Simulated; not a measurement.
**CH2N (doublet): a spread of methods, bases and active spaces at distance H1–H2 along a hydrogen transfer = 0.822 Å**

Aim: run CH2N (doublet) at one geometry under a spread of methods, basis sets, frozen cores, active spaces and options, and see what each costs and gives.

Program: an electronic-structure code, Gaussian basis. Level of theory: the settings change from run to run. These are calculated values, not measurements.

## Step 1: The geometry

The geometry derives from fragments relaxed apart (PBE0/def2-TZVP) and kept rigid, so it is no stationary point. A hydrogen atom is moved between rigid fragments.

4 atoms, charge 0, spin multiplicity 2.

Atoms are counted from 1 here; the program's logs count them from 0.

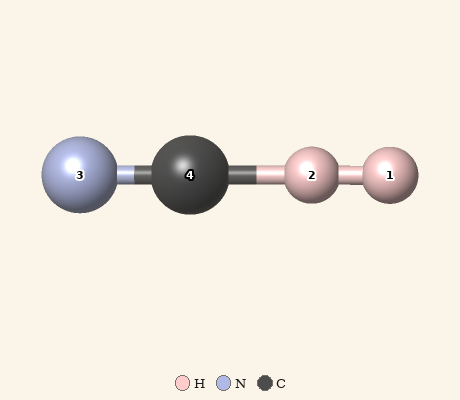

The geometry (hydrogen pink, nitrogen light blue, carbon dark grey); atoms are numbered from 1 in the order of the file.

## Step 2: NEVPT2(3,4)/cc-pVDZ

in.yaml reads:

```yaml
crystal:
  periodic: [false, false, false]
  atoms:
    - {symbol: H, position_ang: [0.000000, 0.000000, -1.547021]}
    - {symbol: H, position_ang: [0.000000, 0.000000, -0.725021]}
    - {symbol: N, position_ang: [0.000000, 0.000000, 1.716063]}
    - {symbol: C, position_ang: [0.000000, 0.000000, 0.555979]}
basis:
  gaussian: {orbitals: cc-pVDZ}
magnetization: {spin_polarized: false, initial_magnetization: 1}
correlation: {method: sc_nevpt2, electrons: valence, active_space: {window: {electrons: 3, orbitals: 4}}}
accuracy: high
scf: {lower_state_search: full}
```

Command:

```bash
> dft run in.yaml --threads 1 --pin off --events-out ev --progress --plain --max-ram 2393MiB
```

The log of the run:

```text
Functional definition: HF
  name "HF"
  cite "Fock, Z. Phys. 61, 126 (1930) doi:10.1007/BF01340294"
  parent pbe
  exchange = exact_x
  correlation = 0
716 factors; integrals over basis functions are off by at most 3.2e-9 eV
mean field evaluation 1: about -2537.1377 eV, gradient 2.5e1 eV
mean field evaluation 2: about -2537.1405 eV, gradient 2.5e1 eV
mean field evaluation 4: about -2539.0301 eV, gradient 4.0e0 eV
mean field evaluation 8: about -2539.1753 eV, gradient 1.2e-1 eV
mean field evaluation 16: about -2533.6381 eV, gradient 2.7e1 eV
mean field evaluation 32: about -2536.4432 eV, gradient 5.2e-2 eV
mean field evaluation 64: about -2538.5613 eV, gradient 1.2e1 eV
mean field evaluation 96: about -2539.1758 eV, gradient 2.2e-8 eV
mean field -2539.17576004 eV, -93.3129880664 hartree, gradient 1.9e-8 eV, S^2 0.750000; 8 other end points of the search recorded, 0 dependent functions left out
reference -2539.17576004 eV, -93.3129880664 hartree; 8, 7 occupied and 30, 31 virtual orbitals, 716 factors
state -2540.04849858 eV, -93.3450606162 hartree
state -2540.04849858 eV, -93.3450606162 hartree; corrected -2547.51470391 eV, -93.6194386013 hartree
Total energy: -2547.51470391 eV, -93.6194386013 hartree
```

Run time: 4.4 s. Hardware: 1 thread of Intel Xeon Platinum 8488C, shared host.

From the report: 12 determinants; active occupations 1.93, 1.00, 0.07, 0.00.

## Step 3: CCSD(T) on ROHF/cc-pVDZ

in.yaml, as its differences from that of step 2:

```diff
@@ -10,4 +10,4 @@
 magnetization: {spin_polarized: false, initial_magnetization: 1}
-correlation: {method: sc_nevpt2, electrons: valence, active_space: {window: {electrons: 3, orbitals: 4}}}
-accuracy: high
-scf: {lower_state_search: full}
+hamiltonian: {pseudopotentials: {relativity: scalar}}
+correlation: {method: ccsd_t, electrons: all, diis_vectors: 2}
+scf: {omitted_lower_state_checks: [cluster_reference]}
```

Launched as before.

The log of the run, shortened:

```text
Functional definition: HF
  name "HF"
  cite "Fock, Z. Phys. 61, 126 (1930) doi:10.1007/BF01340294"
  parent pbe
[...]
355 factors; integrals over basis functions are off by at most 1.4e-3 eV
[...]
mean field -2540.31160387 eV, -93.3547295572 hartree, gradient 1.0e-6 eV, S^2 0.750000; 3 other end points of the search recorded, 0 dependent functions left out
reference -2540.31160387 eV, -93.3547295572 hartree; 8, 7 occupied and 30, 31 virtual orbitals, 355 factors
second order -8.36798162 eV of doubles, -0.12665650 eV of singles
cycle   1  -8.35079288 eV  change    1.5e-1 eV  update   9.0e-2
[...]
cycle  15  -8.81515579 eV  change   -9.1e-6 eV  update   5.0e-6
perturbative correction -0.37635069 eV, -0.0138306326 hartree
Total energy: -2549.50311034 eV, -93.6925111899 hartree
Relativity: scalar
Checks for a lower state left out: cluster_reference
```

Run time: 2.2 s. Hardware: 1 thread of Intel Xeon Platinum 8488C, shared host.

From the report: correlation -9.1915 eV; T1 0.025; largest double amplitude 0.10.

## Step 4: BCCD on ROHF/6-31G*

in.yaml reads:

```yaml
crystal:
  periodic: [false, false, false]
  atoms:
    - {symbol: H, position_ang: [0.000000, 0.000000, -1.547021]}
    - {symbol: H, position_ang: [0.000000, 0.000000, -0.725021]}
    - {symbol: N, position_ang: [0.000000, 0.000000, 1.716063]}
    - {symbol: C, position_ang: [0.000000, 0.000000, 0.555979]}
basis:
  gaussian: {orbitals: "6-31G*"}
magnetization: {spin_polarized: false, initial_magnetization: 1}
correlation: {method: bccd, electrons: outside_noble_gas}
output: {forces: true}
```

Same command.

The log of the run, shortened:

```text
Functional definition: HF
  name "HF"
  cite "Fock, Z. Phys. 61, 126 (1930) doi:10.1007/BF01340294"
  parent pbe
[...]
346 factors; integrals over basis functions are off by at most 6.4e-4 eV
[...]
mean field -2538.83037419 eV, -93.3002953705 hartree, gradient 9.1e-6 eV, S^2 0.750000; 3 other end points of the search recorded, 0 dependent functions left out
[...]
determinant -2538.83037419 eV, -93.3002953705 hartree, with singles and doubles -2547.34459688 eV, -93.6131872833 hartree
determinant -2536.10073812 eV, -93.1999830949 hartree, with singles and doubles -2543.48663538 eV, -93.4714098131 hartree
2 core orbitals not correlated: weight in the atoms' cores, before any rotation towards them, 1.000 or more for the frozen orbitals, at most 0.000 for the correlated occupied ones
reference -2538.83037419 eV, -93.3002953705 hartree; 6, 5 occupied and 26, 27 virtual orbitals, 346 factors
second order -8.09831214 eV of doubles, -0.13112373 eV of singles
cycle   1  -8.48097554 eV  change    3.3e-2 eV  update   1.2e-2
[...]
cycle  12  -8.48403179 eV  change    2.6e-6 eV  update   2.6e-6
[...]
Total energy: -2547.31440598 eV, -93.6120777882 hartree
Atom 0 at     0.000000     0.000000    -1.547021 Å, force    -0.000000    -0.000000    -2.727481 eV/Å
Atom 1 at     0.000000     0.000000    -0.725021 Å, force     0.000000     0.000000     2.608447 eV/Å
Atom 2 at     0.000000     0.000000     1.716063 Å, force     0.000000     0.000000     1.225715 eV/Å
Atom 3 at     0.000000     0.000000     0.555979 Å, force    -0.000000    -0.000000    -1.106681 eV/Å
Dipole moment:     0.000000    -0.000000    -0.636540 e Å
```

Run time: 4.8 s. Hardware: 1 thread of Intel Xeon Platinum 8488C, shared host.

From the report: correlation -8.4840 eV; largest double amplitude 0.10.

## Step 5: CISD/x2c-TZVPPall

in.yaml, as its differences from that of step 4:

```diff
@@ -8,5 +8,4 @@
 basis:
-  gaussian: {orbitals: "6-31G*"}
+  gaussian: {orbitals: x2c-TZVPPall}
 magnetization: {spin_polarized: false, initial_magnetization: 1}
-correlation: {method: bccd, electrons: outside_noble_gas}
-output: {forces: true}
+correlation: {active_space: {ras: {orbitals: [5, 1, 82], electrons: 11, max_holes: 2, max_particles: 2}, fixed_orbitals: true}}
```

The command is unchanged.

The log of the run:

```text
Functional definition: HF
  name "HF"
  cite "Fock, Z. Phys. 61, 126 (1930) doi:10.1007/BF01340294"
  parent pbe
  exchange = exact_x
  correlation = 0
537 factors; integrals over basis functions are off by at most 1.3e-3 eV
mean field evaluation 1: about -2538.9203 eV, gradient 2.7e1 eV
mean field evaluation 2: about -2538.9275 eV, gradient 2.7e1 eV
mean field evaluation 4: about -2540.9932 eV, gradient 4.6e0 eV
mean field evaluation 8: about -2541.1470 eV, gradient 6.9e-1 eV
mean field evaluation 16: about -2535.5360 eV, gradient 2.8e1 eV
mean field evaluation 32: about -2538.4674 eV, gradient 5.2e-2 eV
mean field -2541.15693091 eV, -93.3857947530 hartree, gradient 3.8e-6 eV, S^2 0.750000; 3 other end points of the search recorded, 0 dependent functions left out
reference -2541.15693091 eV, -93.3857947530 hartree; 8, 7 occupied and 82, 83 virtual orbitals, 537 factors
state -2550.50931986 eV, -93.7294887075 hartree
Total energy: -2550.50931986 eV, -93.7294887075 hartree
Relativity: scalar
```

Wall time 33 s (1 thread of Intel Xeon Platinum 8488C, shared host); peak memory 0.35 GiB.

From the report: 118,408 determinants.

## Step 6: All runs side by side

| level | correlated | functions | energy (eV) | time |
| --- | --- | --- | --- | --- |
| NEVPT2(3,4)/cc-pVDZ | valence | 38 | -2547.5147 | 4.4 s |
| CCSD(T) on ROHF/cc-pVDZ (relativity set) | all | 38 | -2549.5031 | 2.2 s |
| BCCD on ROHF/6-31G* | outside noble gas | 34 | -2547.3144 | 4.8 s |
| CISD/x2c-TZVPPall | outside noble gas | 90 | -2550.5093 | 33 s |

## Step 7: Outcome

```
quantity                                            value
    runs                                                4
quickest  CCSD(T) on ROHF/cc-pVDZ (relativity set), 2.2 s
 slowest                          CISD/x2c-TZVPPall, 33 s
```

What this shows: Total energies in different bases or with other cores can't be set against each other. CISD/x2c-TZVPPall took 15 times as long as CCSD(T) on ROHF/cc-pVDZ (relativity set).
